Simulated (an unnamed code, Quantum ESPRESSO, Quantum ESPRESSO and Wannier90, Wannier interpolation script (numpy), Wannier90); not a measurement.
**Spin Hall response of ZrPt**

How well does ZrPt turn a charge current into a spin current?

Main program and level: Quantum ESPRESSO and Wannier90; PBE, plane waves, spinors with spin–orbit coupling; Wannier interpolation.

## (1) The structure

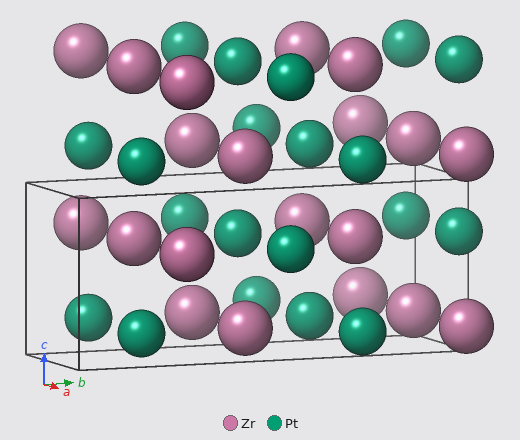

Start, viewed slightly off an axis; zirconium pink, platinum teal. 2×1×2 cells are drawn. This picture shows the conventional cell, with its axes. Some periodic images of atoms are drawn too.

As a file:

```cif
data_structure
_symmetry_space_group_name_H-M 'P 1'
_symmetry_Int_Tables_number 1
_cell_length_a 5.4793
_cell_length_b 5.4793
_cell_length_c 4.2824
_cell_angle_alpha 90.000
_cell_angle_beta 90.000
_cell_angle_gamma 143.483
_cell_volume 76.51
loop_
_atom_site_label
_atom_site_type_symbol
_atom_site_fract_x
_atom_site_fract_y
_atom_site_fract_z
_atom_site_occupancy
Zr1 Zr 0.85875 0.14125 0.75000 1
Zr2 Zr 0.14125 0.85875 0.25000 1
Pt3 Pt 0.59226 0.40774 0.75000 1
Pt4 Pt 0.40774 0.59226 0.25000 1
```

The cell is taken from the Materials Project. The cell comes from a database of computed structures and need not be a phase that has been made.

## (2) Self-consistent run

Without spin–orbit coupling the spin Hall conductivity of a non-magnetic crystal vanishes, so the run uses two-component states. It also sets the energy scale for the windows of the Wannier step.

File scf.in:

```
&control
  calculation = 'scf', prefix = 'w', outdir = './tmp', pseudo_dir = './pseudo'
/
&system
  ibrav = 0, nat = 4, ntyp = 2
  ecutwfc = 63
  occupations = 'smearing', smearing = 'fd', degauss = 0.003675
  nbnd = 107
  noncolin = .true., lspinorb = .true.
/
&electrons
  conv_thr = 1e-09, mixing_beta = 0.4, mixing_mode = 'plain', electron_maxstep = 100
/
CELL_PARAMETERS angstrom
 1.71666256 -5.20340752 0.00000000
 1.71666256 5.20340752 0.00000000
 0.00000000 0.00000000 4.28243150
ATOMIC_SPECIES
 Zr 1.0 Zr.upf
 Pt 1.0 Pt.upf
ATOMIC_POSITIONS crystal
 Zr 0.85874984 0.14125016 0.75000000
 Zr 0.14125016 0.85874984 0.25000000
 Pt 0.59226488 0.40773512 0.75000000
 Pt 0.40773512 0.59226488 0.25000000
K_POINTS automatic
 5 5 4 0 0 0
```

Started as:

```console
$ OMP_NUM_THREADS=1 mpirun -n 4 pw.x -nk 4 -in scf.in > scf.out
```

Output:

```text
[excerpt: banner, timings and solver notes left out]
Program PWSCF v.7.5 starts
     bravais-lattice index     =            0
     lattice parameter (alat)  =      10.3543  a.u.
     unit-cell volume          =     516.2853 (a.u.)^3
     number of atoms/cell      =            4
     number of atomic types    =            2
     number of electrons       =        60.00
     number of Kohn-Sham states=          107
     kinetic-energy cutoff     =      63.0000  Ry
     charge density cutoff     =     252.0000  Ry
     scf convergence threshold =      1.0E-09
     mixing beta               =       0.4000
     number of iterations used =            8  plain     mixing
     Exchange-correlation= PBE
                           (   1   4   3   4   0   0   0)
     Non magnetic calculation with spin-orbit
     celldm(1)=  10.354316  celldm(2)=   0.000000  celldm(3)=   0.000000
     celldm(4)=   0.000000  celldm(5)=   0.000000  celldm(6)=   0.000000
     crystal axes: (cart. coord. in units of alat)
               a(1) = (   0.313301  -0.949654   0.000000 )
               a(2) = (   0.313301   0.949654   0.000000 )
               a(3) = (   0.000000   0.000000   0.781570 )
     reciprocal axes: (cart. coord. in units 2 pi/alat)
               b(1) = (  1.595907 -0.526508  0.000000 )
               b(2) = (  1.595907  0.526508 -0.000000 )
               b(3) = ( -0.000000  0.000000  1.279476 )
     PseudoPot. # 1 for Zr read from file:
     ./pseudo/Zr.upf
     Pseudo is Norm-conserving + core correction, Zval = 12.0
     Generated using ONCVPSP code by D. R. Hamann
     PseudoPot. # 2 for Pt read from file:
     ./pseudo/Pt.upf
     Pseudo is Norm-conserving + core correction, Zval = 18.0
     Generated using ONCVPSP code by D. R. Hamann
     atomic species   valence    mass     pseudopotential
     Zr               12.00     1.00000     Zr( 1.00)
     Pt               18.00     1.00000     Pt( 1.00)
      8 Sym. Ops., with inversion, found ( 4 have fractional translation)
   Cartesian axes
     site n.     atom                  positions (alat units)
         1        Zr     tau(   1) = (   0.3133014  -0.6813763   0.5861775  )
         2        Zr     tau(   2) = (   0.3133014   0.6813763   0.1953925  )
         3        Pt     tau(   3) = (   0.3133014  -0.1752394   0.5861775  )
         4        Pt     tau(   4) = (   0.3133014   0.1752394   0.1953925  )
     number of k points=    27  Fermi-Dirac smearing, width (Ry)=  0.0037
                       cart. coord. in units 2pi/alat
[... cut ...]
    16.9429  16.9429  17.6547  17.6547  18.8810  18.8810  19.3279  19.3279
    20.0613  20.0613  20.3422  20.3422  20.4918  20.4918  20.9459  20.9459
    21.0729  21.0729  21.8369  21.8369  22.3493  22.3493  23.3642  23.3642
    27.1914  27.1914  27.4613  27.4613  28.6313  28.6313  29.7636  29.7636
    30.4049  30.4049  30.8555  30.8555  31.3133  31.3133  32.1820  32.1820
    32.6123  32.6123  33.1272  33.1272  33.4896  33.4896  35.0470  35.0470
    35.5549  35.5549  36.0101
          k =-0.0000-0.4212-0.6397 (  4370 PWs)   bands (ev):
   -80.6233 -80.6233 -80.6233 -80.6233 -45.8958 -45.8958 -45.8958 -45.8958
   -31.2337 -31.2337 -31.2337 -31.2337 -30.8835 -30.8835 -30.8835 -30.8835
   -30.8430 -30.8430 -30.8430 -30.8430 -10.3377 -10.3377 -10.3377 -10.3377
    -8.6622  -8.6622  -8.6622  -8.6622  -8.4768  -8.4768  -8.4768  -8.4768
    12.6209  12.6209  12.6209  12.6209  13.3072  13.3072  13.3072  13.3072
    13.7356  13.7356  13.7356  13.7356  14.3092  14.3092  14.3092  14.3092
    14.7531  14.7531  14.7531  14.7531  15.4314  15.4314  15.4314  15.4314
    16.5501  16.5501  16.5501  16.5501  18.8748  18.8748  18.8748  18.8748
    19.5658  19.5658  19.5658  19.5658  20.1730  20.1730  20.1730  20.1730
    21.3069  21.3069  21.3069  21.3069  22.1194  22.1194  22.1194  22.1194
    28.6875  28.6875  28.6875  28.6875  29.9887  29.9887  29.9887  29.9887
    30.3976  30.3976  30.3976  30.3976  31.9747  31.9747  31.9747  31.9747
    33.0927  33.0927  33.0927  33.0927  34.1260  34.1260  34.1260  34.1260
    35.7794  35.7795  35.7795
     the Fermi energy is    18.1016 ev
!    total energy              =    -726.04271738 Ry
     estimated scf accuracy    <          2.4E-10 Ry
     smearing contrib. (-TS)   =      -0.00098568 Ry
     internal energy E=F+TS    =    -726.04173170 Ry
     The total energy is F=E-TS. E is the sum of the following terms:
     one-electron contribution =    -204.35377964 Ry
     hartree contribution      =     131.47162608 Ry
     xc contribution           =    -135.48019386 Ry
     ewald contribution        =    -517.67938427 Ry
     convergence has been achieved in  11 iterations
     XML data file, charge density, pseudopotentials, collected wavefunctions
     Called by init_run:
     Called by electrons:
     Called by c_bands:
     Called by *egterg:
     Called by h_psi:
                                        0.00s GPU  (     300 calls)
     General routines
     Parallel routines
=------------------------------------------------------------------------------=
   JOB DONE.
=------------------------------------------------------------------------------=
=------------------------------------------------------------------------------=
   JOB DONE.
=------------------------------------------------------------------------------=
```

The job ended after 3.2 min (4 MPI ranks of Arm Neoverse V2, shared host).

Read from the output:

* Fermi energy: 18.10 eV

The run, held to time reversal, converged; its Fermi energy lies at 18.10 eV on this program's zero.

## (3) States along a path

A path that lies mostly off the mesh serves as the test of the interpolation.

File bands.in:

```
&control
  calculation = 'bands', prefix = 'w', outdir = './tmp', pseudo_dir = './pseudo', verbosity = 'low'
/
&system
  ibrav = 0, nat = 4, ntyp = 2
  ecutwfc = 63
  occupations = 'smearing', smearing = 'fd', degauss = 0.003675
  nbnd = 107
  noncolin = .true., lspinorb = .true.
/
&electrons
  conv_thr = 1e-09, mixing_beta = 0.4, mixing_mode = 'plain', electron_maxstep = 100, diago_full_acc = .true.
/
CELL_PARAMETERS angstrom
 1.71666256 -5.20340752 0.00000000
 1.71666256 5.20340752 0.00000000
 0.00000000 0.00000000 4.28243150
ATOMIC_SPECIES
 Zr 1.0 Zr.upf
 Pt 1.0 Pt.upf
ATOMIC_POSITIONS crystal
 Zr 0.85874984 0.14125016 0.75000000
 Zr 0.14125016 0.85874984 0.25000000
 Pt 0.59226488 0.40773512 0.75000000
 Pt 0.40773512 0.59226488 0.25000000
K_POINTS crystal_b
6
 0.00000000 0.00000000 0.00000000 10
 -0.50000000 0.50000000 0.00000000 10
 -0.27721035 0.72278965 0.00000000 10
 0.27721035 0.27721035 0.00000000 10
 0.00000000 0.00000000 0.00000000 10
 0.00000000 0.00000000 0.50000000 10
```

Started as:

```console
$ OMP_NUM_THREADS=1 mpirun -n 4 pw.x -nk 4 -in bands.in > bands.out
```

Output:

```text
[excerpt: banner, timings and solver notes left out]
[banner, memory and clock lines left out]
     bravais-lattice index     =            0
     lattice parameter (alat)  =      10.3543  a.u.
     unit-cell volume          =     516.2853 (a.u.)^3
     number of atoms/cell      =            4
     number of atomic types    =            2
     number of electrons       =        60.00
     number of Kohn-Sham states=          107
     kinetic-energy cutoff     =      63.0000  Ry
     charge density cutoff     =     252.0000  Ry
     Exchange-correlation= PBE
[...]
17.2333  17.2333  17.2333  17.2333  18.8208  18.8208  18.8208  18.8208
    19.0187  19.0187  19.0187  19.0187  19.9426  19.9426  19.9426  19.9426
    21.2493  21.2493  21.2493  21.2493  23.6563  23.6563  23.6563  23.6563
    25.5051  25.5051  25.5051  25.5051  30.3457  30.3457  30.3457  30.3457
    31.7919  31.7919  31.7919  31.7919  33.0597  33.0597  33.0597  33.0597
    33.4766  33.4766  33.4766  33.4766  34.1854  34.1854  34.1854  34.1854
    35.1608  35.1608  35.1608
     XML data file, pseudopotentials, collected wavefunctions
                                        0.00s GPU  (     515 calls)
                                        0.00s GPU  (     515 calls)
```

Run time: 4.5 min. Hardware: 4 MPI ranks; 18 min of CPU time.

## (4) States on the Wannier mesh

This interface needs every point of a uniform mesh, without symmetry, and many empty states for the outer window.

File nscf.in:

```
&control
  calculation = 'nscf', prefix = 'w', outdir = './tmp', pseudo_dir = './pseudo', verbosity = 'low'
/
&system
  ibrav = 0, nat = 4, ntyp = 2
  ecutwfc = 63
  occupations = 'smearing', smearing = 'fd', degauss = 0.003675
  nbnd = 178
  noncolin = .true., lspinorb = .true.
  nosym = .true., noinv = .true.
/
&electrons
  conv_thr = 1e-09, mixing_beta = 0.4, mixing_mode = 'plain', electron_maxstep = 100, diago_full_acc = .true.
/
CELL_PARAMETERS angstrom
 1.71666256 -5.20340752 0.00000000
 1.71666256 5.20340752 0.00000000
 0.00000000 0.00000000 4.28243150
ATOMIC_SPECIES
 Zr 1.0 Zr.upf
 Pt 1.0 Pt.upf
ATOMIC_POSITIONS crystal
 Zr 0.85874984 0.14125016 0.75000000
 Zr 0.14125016 0.85874984 0.25000000
 Pt 0.59226488 0.40773512 0.75000000
 Pt 0.40773512 0.59226488 0.25000000
K_POINTS crystal
48
 0.0000000000 0.0000000000 0.0000000000 0.02083333
 0.0000000000 0.0000000000 0.3333333333 0.02083333
 0.0000000000 0.0000000000 0.6666666667 0.02083333
 ... (the rest of the uniform mesh)
```

Started as:

```console
$ OMP_NUM_THREADS=1 mpirun -n 4 pw.x -nk 4 -in nscf.in > nscf.out
```

Output:

```text
[excerpt: banner, timings and solver notes left out]
[banner, memory and clock lines left out]
     bravais-lattice index     =            0
     lattice parameter (alat)  =      10.3543  a.u.
     unit-cell volume          =     516.2853 (a.u.)^3
     number of atoms/cell      =            4
     number of atomic types    =            2
     number of electrons       =        60.00
     number of Kohn-Sham states=          178
     kinetic-energy cutoff     =      63.0000  Ry
     charge density cutoff     =     252.0000  Ry
[...]
47.9059  47.9059  48.4575  48.4575  48.9421  48.9421  49.1667  49.1667
    49.9233  49.9233  50.1095  50.1095  50.7982  50.7982  51.0054  51.0054
    51.8956  51.8956  52.2099  52.2099  52.7007  52.7007  53.2169  53.2169
    53.4129  53.4129  54.2077  54.2077  54.7585  54.7585  55.1584  55.1584
    56.1767  56.1767
     the Fermi energy is    18.0184 ev
     (compare with:    18.1016 eV, computed in scf)
     XML data file, pseudopotentials, collected wavefunctions
                                        0.00s GPU  (     579 calls)
                                        0.00s GPU  (     579 calls)
```

The job ended after 9.5 min (4 MPI ranks).

## (5) Overlaps, projections and spin matrices

Overlaps between neighbouring points give spreads and the position operator; the spin matrices serve the spin current.

File pw2wan.in:

```
&inputpp
  outdir = './tmp', prefix = 'w', seedname = 'w'
  write_mmn = .true., write_amn = .true., write_spn = .true., spn_formatted = .true.
/
```

Started as:

```console
$ OMP_NUM_THREADS=1 mpirun -n 4 pw2wannier90.x -in pw2wan.in > pw2wannier90.out
```

Output:

```text
[excerpt: banner, timings and solver notes left out]
[banner, memory and clock lines left out]
     Reading nscf_save data
     ./tmp/w.save/
     IMPORTANT: XC functional enforced from input :
     Exchange-correlation= PBE
                           (   1   4   3   4   0   0   0)
     Any further DFT definition will be discarded
     Please, verify this is what you really want
     Reading collected, re-writing distributed wavefunctions
      Spin CASE ( non-collinear )
  Wannier mode is: standalone
  -----------------
  *** Reading nnkp
  -----------------
[...]
0.313301   -0.681377    0.586177  1  1  1    1.000000
[... cut ...]
  *** Compute  A projections
  Number of local k points =       48
  AMN calculated
  ---------------
  *** Compute  M
  ---------------
  Number of local k points =       48
  MMN calculated
  ------------------
  *** Compute  Spin
  ------------------
  Number of local k points =       48
  SPIN calculated
  *** Orbital terms are not computed
  *** SHC terms are not computed
  ----------------
  *** Write bands
  ----------------
  *** Plot info is not printed
  *** Parity info is not printed
  ------------
  *** Stop pp
  ------------
     Internal routines:
     Internal routines:
```

It took 75 s on 4 MPI ranks; 5 min of CPU time.

## (6) A changed input

This run tests a mistake that is easy to make.

File w.win:

```
num_wann = 72
num_bands = 146
exclude_bands = 1-32
dis_win_max = 54.63
dis_froz_max = 36.46
dis_num_iter = 40
dis_conv_tol = 1e-7
dis_mix_ratio = 0.8
num_iter = 0
conv_tol = 1e-6
conv_window = 4
num_print_cycles = 50
guiding_centres = true
spinors = true
spn_formatted = true
write_u_matrices = true
begin projections
f=0.858750,0.141250,0.750000:s;p;d
f=0.141250,0.858750,0.250000:s;p;d
f=0.592265,0.407735,0.750000:s;p;d
f=0.407735,0.592265,0.250000:s;p;d
end projections
begin unit_cell_cart
ang
 1.71666256 -5.20340752 0.00000000
 1.71666256 5.20340752 0.00000000
 0.00000000 0.00000000 4.28243150
end unit_cell_cart
begin atoms_frac
Zr 0.85874984 0.14125016 0.75000000
Zr 0.14125016 0.85874984 0.25000000
Pt 0.59226488 0.40773512 0.75000000
Pt 0.40773512 0.59226488 0.25000000
end atoms_frac
mp_grid = 4 4 3
begin kpoints
 0.0000000000 0.0000000000 0.0000000000
 0.0000000000 0.0000000000 0.3333333333
 0.0000000000 0.0000000000 0.6666666667
 ... (the rest of the uniform mesh)
end kpoints
```

Started as:

```console
$ OMP_NUM_THREADS=1 wannier90.x w > wannier90_bad.out
```

Output:

```text
[excerpt: banners, tables of k-points and intermediate centres left out]
                                    SYSTEM
                                    ------
                              Lattice Vectors (Ang)
                    a_1     1.716663  -5.203408   0.000000
                    a_2     1.716663   5.203408   0.000000
                    a_3     0.000000   0.000000   4.282432
                   Unit Cell Volume:      76.50559  (Ang^3)
                        Reciprocal-Space Vectors (Ang^-1)
                    b_1     1.830058  -0.603757   0.000000
                    b_2     1.830058   0.603757  -0.000000
                    b_3    -0.000000   0.000000   1.467200
 *----------------------------------------------------------------------------*
 |   Site       Fractional Coordinate          Cartesian Coordinate (Ang)     |
 +----------------------------------------------------------------------------+
 | zr   1   0.85875   0.14125   0.75000   |    1.71666  -3.73344   3.21182    |
 | zr   2   0.14125   0.85875   0.25000   |    1.71666   3.73344   1.07061    |
 | pt   1   0.59226   0.40774   0.75000   |    1.71666  -0.96018   3.21182    |
 | pt   2   0.40774   0.59226   0.25000   |    1.71666   0.96018   1.07061    |
 *----------------------------------------------------------------------------*
[... cut ...]
 | Completeness relation is fully satisfied [Eq. (B1), PRB 56, 12847 (1997)]  |
 +----------------------------------------------------------------------------+
 |                  b_k Vectors (Ang^-1) and Weights (Ang^2)                  |
 |                  ----------------------------------------                  |
 |            No.         b_k(x)      b_k(y)      b_k(z)        w_b           |
 |            ---        --------------------------------     --------        |
 +----------------------------------------------------------------------------+
 |                           b_k Directions (Ang^-1)                          |
 |                           -----------------------                          |
 |            No.           x           y           z                         |
 |            ---        --------------------------------                     |
 +----------------------------------------------------------------------------+
 Starting a new Wannier90 calculation ...
 Reading overlaps from w.mmn
 Reading projections from w.amn
 *------------------------------- DISENTANGLE --------------------------------*
 +----------------------------------------------------------------------------+
 |                              Energy  Windows                               |
 |                              ---------------                               |
 |                   Outer:   10.11123  to   54.63000  (eV)                   |
 |                   Inner:   10.11123  to   36.46000  (eV)                   |
 +----------------------------------------------------------------------------+
 ERROR AT K-POINT    1 THERE ARE 80 BANDS INSIDE THE INNER WINDOW AND ONLY72 TARGET BANDS
BANDS: (eV)  10.11123   10.11123   12.32140   12.32140   12.55938   12.55938   12.72989   12.72989   12.75902   12.75902
  13.58094   13.58094   14.35160   14.35160   14.50031   14.50031   14.68484   14.68484   15.42812   15.42812
  15.54468   15.54468   16.01200   16.01200   17.44469   17.44469   19.13980   19.13980   19.17501   19.17501
  19.69270   19.69270   19.74799   19.74799   20.14163   20.14163   20.18125   20.18125   21.28662   21.28662
  21.79359   21.79359   21.90199   21.90199   22.71470   22.71470   24.89546   24.89546   25.95776   25.95776
  27.36293   27.36293   28.71962   28.71962   28.88199   28.88199   28.92969   28.92969   30.28339   30.28339
  31.96809   31.96809   32.18558   32.18558   33.01607   33.01607   33.72390   33.72390   34.76577   34.76577
  35.54210   35.54210   35.81177   35.81177   35.96733   35.96733   36.11500   36.11500   36.42168   36.42168
  36.98905   36.98905   37.52913   37.52913   38.41901   38.41901   38.76435   38.76435   40.49977   40.49977
  41.01060   41.01060   41.39057   41.39057   41.96186   41.96186   42.65177   42.65177   43.49177   43.49177
  44.59067   44.59067   45.41353   45.41353   45.47806   45.47806   47.28511   47.28511   47.50650   47.50650
  47.84726   47.84726   48.15770   48.15770   48.33933   48.33933   49.23751   49.23751   49.50984   49.50984
  49.65490   49.65490   49.91070   49.91070   50.23726   50.23726   51.03452   51.03452   53.29357   53.29357
  53.35066   53.35066   53.51672   53.51672   54.02356   54.02356   54.11936   54.11936   54.60762   54.60762
 Exiting.......
 dis_windows: More states in the frozen window than target WFs
 (rank: 0)
```

The input was rejected at the start.

The program's message: “dis_windows: More states in the frozen window than target WFs”

The fault put into the input: more frozen states than functions.

Every frozen state needs a function of its own, and at some k-point this window holds more states than there are functions. The top of the frozen window has to come down.

(Continued in part 2 of 3.)

[Logs and program files are shortened in this print: banners, set-up blocks, solver, clock and traceback lines can be left out without a mark of their own.]

[Logs are printed without paths, hosts, clocks, repeated set-up lines and the standing remarks that a program may print on its own settings, such as how far it seeks lower states.]

[Hosts, paths, dates, database ids (printed as entryN), source tags and the programs' standing remarks are cut or masked in the printed files.]

[Where a cell is said to come from a database of computed structures, the database is the Materials Project.]

[Lattice constants of own cells that a recipe calls measured were typed without a cited source.]
